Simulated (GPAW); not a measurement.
# AgI: convergence and level of theory in optics

How far do the settings move the optical read-outs of AgI? The cell comes from an older database entry, whose edges can differ from later determinations, mostly by under a per cent.

Method: DFT, PBE, plane-wave PAW (GPAW data sets), scalar-relativistic, RPA, optical limit, in GPAW 26.7.0.

The database entry behind the starting cell differs from later determinations by our own check (about 0.3 % short), so it need not match the best structure at ambient conditions.

**1. The starting structure**

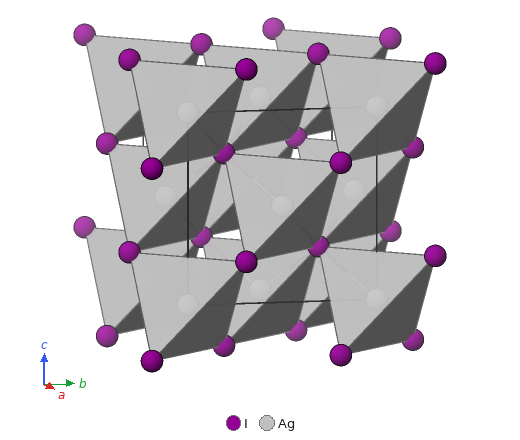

Start, viewed slightly off an axis; iodine purple, silver light grey. This picture shows the conventional cell, with its axes. Some periodic images of atoms are drawn too.

**2. Ground state**

The self-consistent density comes first; it also tells whether there is a gap, which decides the occupations and the need for a Drude term.

This step: DFT, PBE, plane-wave PAW (GPAW data sets), scalar-relativistic, ground state (GPAW 26.7.0).

gs.py

```python
from ase import Atoms
from ase.dft.bandgap import bandgap
from gpaw import GPAW, PW, FermiDirac

atoms = Atoms(['I', 'Ag'],
              cell=[[0.000000000000, 3.236500000000, 3.236500000000],
                    [3.236500000000, 0.000000000000, 3.236500000000],
                    [3.236500000000, 3.236500000000, 0.000000000000]],
              scaled_positions=[[0.750000000000, 0.750000000000, 0.750000000000],
                                [0.000000000000, 0.000000000000, 0.000000000000]],
              pbc=[True, True, True])
atoms.calc = GPAW(mode=PW(500), xc='PBE', kpts={'size': (6, 6, 6), 'gamma': True},
                  occupations=FermiDirac(0.05), maxiter=150, txt='gs.txt')
print('energy (eV)', atoms.get_potential_energy())
print('Fermi level (eV)', atoms.calc.get_fermi_level())
print('valence electrons', atoms.calc.get_number_of_electrons())
print('gap (eV)', bandgap(atoms.calc, output=None)[0])
print('direct gap (eV)', bandgap(atoms.calc, direct=True, output=None)[0])
atoms.calc.write('gs.gpw')
```

The run is started by

```
OMP_NUM_THREADS=1 python gs.py
```

Numbers of over 12 decimals in the logs are rounded to 6 here.

Output:

```text
__  _  _
 | _ |_)|_||  |
 |__||  | ||/\| - 26.7.0

Versions:
  Python: 3.12.14
  ASE:    3.29.0
  Numpy:  2.5.5
  Scipy:  1.18.1
  Libxc:  7.0.0

Input parameters:
  mode=PW(ecut=500.0),
  kpts=MonkhorstPack(size=(6, 6, 6), gamma=True),
  maxiter=150,
  occupations=Occupations(name='fermi-dirac', width=0.05, fixmagmom=False),
  xc=XC(name='PBE')

Diagonalizing LCAO Hamiltonian
Converting LCAO to pw mode

[...]
|          4 |        -1.122 |     2.000 |
|          5 |        -1.122 |     2.000 |
[...]
|         14 |         8.895 |     0.000 |
|         15 |         8.895 |     0.000 |

Gap: 1.337 eV
Transition (v -> c):
  (s=0, k=0, n=11, [0.00, 0.00, 0.00]) -> (s=0, k=0, n=12, [0.00, 0.00, 0.00])
No difference between direct/indirect transitions

--- standard output ---
energy (eV) -4.847518
Fermi level (eV) 3.855531
valence electrons 24.0
gap (eV) 1.337191
direct gap (eV) 1.337191
[key lines of the parts left out:]
Converged in 8 steps
Free energy:      -4.847518
dipole moment: (-15.058898, -15.058898, -15.058898)  # |e|*Ang
```

The job ended after 6.8 s (1 thread of Arm Neoverse V2, shared host; peak memory 0.15 GiB).

Read-outs, printed or worked out from the files:

- energy: -4.848 eV
- Fermi energy: 3.856 eV
- gap on the k-mesh: 1.337 eV
- direct gap on the mesh: 1.337 eV
- electrons: 24

There is a gap, 1.34 eV on this mesh (points off the mesh can give less), so no carriers' term is needed.

**3. Bands for the response**

At the fixed density, many empty bands are solved on the mesh of the response, since the spectrum sums over them.

This step: DFT, PBE, plane-wave PAW (GPAW data sets), scalar-relativistic, bands at fixed density (GPAW 26.7.0).

nscf.py

```python
from ase.dft.bandgap import bandgap
from gpaw import GPAW, FermiDirac

calc = GPAW('gs.gpw').fixed_density(kpts={'size': (9, 9, 9), 'gamma': True}, nbands=52, convergence={'bands': 46},
                                    occupations=FermiDirac(0.001), txt='nscf.txt')
print('gap (eV)', bandgap(calc, output=None)[0])
print('direct gap (eV)', bandgap(calc, direct=True, output=None)[0])
print('top band over the Fermi level (eV)', min(calc.get_eigenvalues(kpt=k)[45] for k in range(len(calc.get_ibz_k_points()))) - calc.get_fermi_level())
calc.write('full.gpw', mode='all')
```

The run is started by

```
OMP_NUM_THREADS=1 python nscf.py
```

Output:

```text
Diagonalizing LCAO Hamiltonian
Converting LCAO to pw mode
convergence criteria:
- Maximum integral of absolute [eigenst]ate change: 4e-08 eV^2 / valence electron
maximum number of iterations: 150

SCF iterations
|iter     |      energy | eigst |  dens |
|iter:   1||             | +3.63 |       |
|iter:   2||             | +2.24 |       |
|iter:   3||             | +1.19 |       |
[...]
|iter:  11||             | -6.52 |       |
|iter:  12||             | -7.30 |       |
|iter:  13||             | -7.85c|       |
SCF steps: 13
  __  _  _
 | _ |_)|_||  |
 |__||  | ||/\| - 26.7.0

Versions:
  Python: 3.12.14
  ASE:    3.29.0
  Numpy:  2.5.5
  Scipy:  1.18.1
  Libxc:  7.0.0

Input parameters:
  mode=PW(ecut=500.0),
  convergence={'bands': 46},
  gpts=array([24, 24, 24]),
  kpts=MonkhorstPack(size=(9, 9, 9), gamma=True),
  maxiter=150,
  nbands=52,
  occupations=Occupations(name='fermi-dirac', width=0.001, fixmagmom=False),
  parallel={},
  xc=XC(name='PBE')

--- standard output ---
gap (eV) 1.337191
direct gap (eV) 1.337191
top band over the Fermi level (eV) 31.571034
```

It took 59 s on 1 thread; peak memory 0.21 GiB.

**4. Dielectric function, RPA**

Local fields let the induced charge screen the field inside the cell, which as a rule lowers ε, most along directions where the density is uneven.

This step: DFT, PBE, plane-wave PAW (GPAW data sets), scalar-relativistic, RPA, optical limit (GPAW 26.7.0).

df.py

```python
from gpaw.response.df import DielectricFunction

df = DielectricFunction('full.gpw', frequencies={'type': 'nonlinear', 'domega0': 0.03, 'omega2': 8},
                        ecut=60,
                        eta=0.1,
                        nbands=46,
                        txt='df.txt')
for direction in ['x']:
    df.get_dielectric_function(xc='RPA', direction=direction, filename=f'df_{direction}.csv')
```

The run is started by

```
OMP_NUM_THREADS=1 python df.py
```

Output:

```text
Using integrator: PointIntegrator
NonLinearFrequencyDescriptor(from 0.000 to 89.957 eV, 531 points)
Nonperiodic BCs:  [False False False]
Using integrator: PointIntegrator
NonLinearFrequencyDescriptor(from 0.000 to 89.957 eV, 531 points)
Nonperiodic BCs:  [False False False]

Calculating chi0 body with:
    Ground state adapter containing:
    Number of spins: 1
    Number of kpoints: 729
    Number of irreducible kpoints: 35
    Number of completely occupied states: 12
    Number of partially occupied states: 12

    Linear response parametrization:
    q_c: [0.0, 0.0, 0.0]
[...]
Calculating chi0 optical extensions with:
    Ground state adapter containing:
    Number of spins: 1
    Number of kpoints: 729
    Number of irreducible kpoints: 35
    Number of completely occupied states: 12
    Number of partially occupied states: 12

    Linear response parametrization:
    Number of frequency points: 531
    Planewave cutoff: 60.0
    Number of bands: 46
    Number of planewaves: 65
    Broadening (eta): 0.1
Integrating chi0 head and wings.

Symmetries of q_c:
    Direct symmetries (Uq -> q): 24
    Indirect symmetries (TUq -> q): 24
In total 48 allowed symmetries.

35 groups of equivalent kpoints. 95.198903% reduction.

Integral kind: spectral function wings
```

Wall time 9.8 s (1 thread); peak memory 0.33 GiB.

Numbers from this step:

- electronic dielectric constant ε∞, mean over x, y and z (by symmetry where fewer were run): 5.042
- main peak of Im epsilon, first axis: 5.519 eV

The Im ε, E ∥ x has structure finer than the step of the table below, so its rows give means over 1 eV, whole bins alone (the curve runs from 0 to 21.9 eV). Peaks (eV: height): 1.9: 2.28, 3.3: 3.72, 3.8: 4.76, 4.7: 4.10, 5.5: 7.12, 6.9: 5.67, 8.0: 4.52.

Values under the direct gap are tails of Lorentzian lines. Im ε, E ∥ x against photon energy; means over each step:

| photon energy (eV) | Im ε, E ∥ x |
| --- | --- |
| 1 | 0.298 |
| 2 | 1.10 |
| 3 | 2.28 |
| 4 | 3.29 |
| 5 | 4.11 |
| 6 | 4.76 |
| 7 | 4.86 |
| 8 | 3.88 |
| 9 | 2.24 |
| 10 | 1.97 |
| 11 | 1.51 |
| 12 | 0.986 |
| 13 | 0.777 |
| 14 | 0.714 |
| 15 | 0.870 |
| 16 | 0.692 |
| 17 | 0.674 |
| 18 | 0.530 |
| 19 | 0.454 |
| 20 | 0.439 |
| 21 | 0.398 |

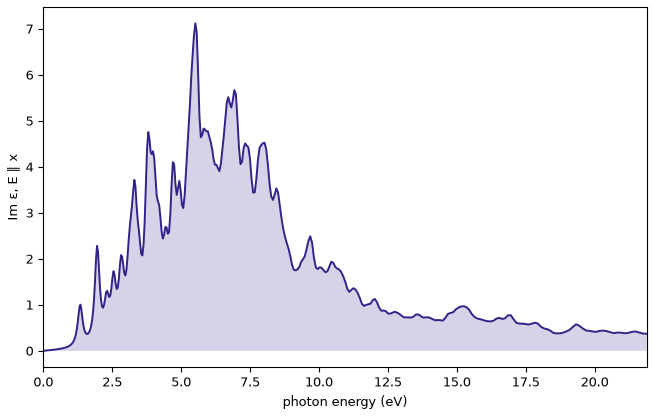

Im ε, E ∥ x, plotted against photon energy.

**5. ALDA kernel**

The adiabatic LDA kernel adds short-range exchange and correlation to the response; in crystals it binds no excitons.

This step: DFT, PBE, plane-wave PAW (GPAW data sets), scalar-relativistic, linear-response TDDFT with the ALDA kernel, optical limit (GPAW 26.7.0).

df.py: that of step 4 with these lines changed.

```diff
@@ -8,2 +8,2 @@
 for direction in ['x']:
-    df.get_dielectric_function(xc='RPA', direction=direction, filename=f'df_{direction}.csv')
+    df.get_dielectric_function(xc='ALDA', direction=direction, filename=f'df_{direction}.csv')
```

The run is started by

```
OMP_NUM_THREADS=1 python df.py
```

Output:

```text
Using integrator: PointIntegrator
NonLinearFrequencyDescriptor(from 0.000 to 89.957 eV, 531 points)
Nonperiodic BCs:  [False False False]
Using integrator: PointIntegrator
NonLinearFrequencyDescriptor(from 0.000 to 89.957 eV, 531 points)
Nonperiodic BCs:  [False False False]

Calculating chi0 body with:
    Ground state adapter containing:
    Number of spins: 1
    Number of kpoints: 729
    Number of irreducible kpoints: 35
    Number of completely occupied states: 12
    Number of partially occupied states: 12

    Linear response parametrization:
    q_c: [0.0, 0.0, 0.0]
[...]
Calculating chi0 optical extensions with:
    Ground state adapter containing:
    Number of spins: 1
    Number of kpoints: 729
    Number of irreducible kpoints: 35
    Number of completely occupied states: 12
    Number of partially occupied states: 12

    Linear response parametrization:
    Number of frequency points: 531
    Planewave cutoff: 60.0
    Number of bands: 46
    Number of planewaves: 65
    Broadening (eta): 0.1
Integrating chi0 head and wings.

Symmetries of q_c:
    Direct symmetries (Uq -> q): 24
    Indirect symmetries (TUq -> q): 24
In total 48 allowed symmetries.

35 groups of equivalent kpoints. 95.198903% reduction.

Integral kind: spectral function wings
```

It took 12 s on 1 thread; peak memory 0.79 GiB.

Numbers from this step:

* electronic dielectric constant ε∞, mean over x, y and z (by symmetry where fewer were run): 5.265
* main peak of Im epsilon, first axis: 5.503 eV

The Im ε has structure finer than the step of the table below, so its rows give means over 1 eV, whole bins alone (the curve runs from 0 to 21.9 eV). Peaks (eV: height): base run 1.9: 2.28, 3.3: 3.72, 3.8: 4.76, 4.7: 4.10, 5.5: 7.12, 6.9: 5.67, 8.0: 4.52; ALDA kernel 1.9: 2.42, 3.3: 4.02, 3.8: 5.24, 4.7: 4.40, 5.5: 7.44, 6.9: 6.22, 7.8: 5.02.

The runs together. Table of Im ε by photon energy; means over each step:

| photon energy (eV) | base run | ALDA kernel |
| --- | --- | --- |
| 1 | 0.298 | 0.311 |
| 2 | 1.10 | 1.17 |
| 3 | 2.28 | 2.48 |
| 4 | 3.29 | 3.53 |
| 5 | 4.11 | 4.41 |
| 6 | 4.76 | 4.90 |
| 7 | 4.86 | 5.38 |
| 8 | 3.88 | 4.08 |
| 9 | 2.24 | 2.20 |
| 10 | 1.97 | 2.00 |
| 11 | 1.51 | 1.48 |
| 12 | 0.986 | 0.979 |
| 13 | 0.777 | 0.790 |
| 14 | 0.714 | 0.744 |
| 15 | 0.870 | 0.921 |
| 16 | 0.692 | 0.695 |
| 17 | 0.674 | 0.661 |
| 18 | 0.530 | 0.517 |
| 19 | 0.454 | 0.459 |
| 20 | 0.439 | 0.421 |
| 21 | 0.398 | 0.390 |

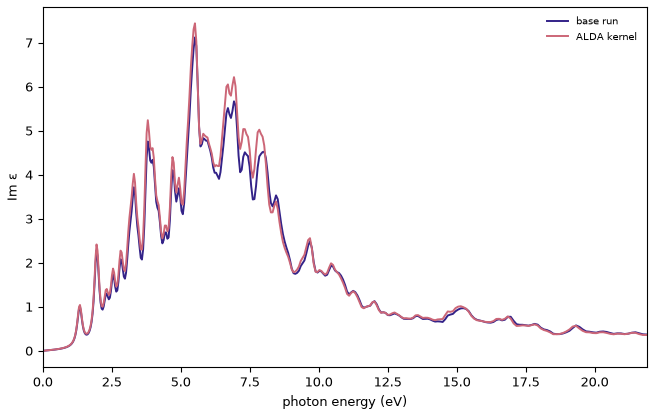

Im ε against photon energy.

ε∞ goes from 5.04 to 5.27 and the main peak goes from 5.52 to 5.50 eV, at about the same cost with the bands' step included (this step alone took 12 s, against 9.8 s).

**6. Summary of results**

```json
{
  "electronic dielectric constant ε∞, mean over x, y and z (by symmetry where fewer were run) (RPA)": "5.04",
  "main peak of Im epsilon, first axis": "5.52 eV"
}
```

In words: ε∞ moves in “ALDA kernel” (+4 %). On the mesh the gap is 1.34 eV and the least direct gap 1.34 eV. In the base spectrum excitons and phonon-assisted transitions are missing; PBE gaps are as a rule too small, which pulls the onset down and ε∞ up. Spin-orbit coupling is left out although heavy atoms are present. The sum runs over mesh points, so small or evenly spaced maxima can still be ripples of the mesh. In this version of GPAW the matrix elements of the optical limit are incomplete, which can lower ε − 1 by up to a tenth where first-row anions or d states rule, and shift it by more in d metals.

[Machine, clock and banner lines and Python warnings are left out of the logs.]

[Logs are printed without paths, hosts, clocks, repeated set-up lines and the standing remarks that a program may print on its own settings, such as how far it seeks lower states.]

[Hosts, paths, dates, database ids (printed as entryN), source tags and the programs' standing remarks are cut or masked in the printed files.]
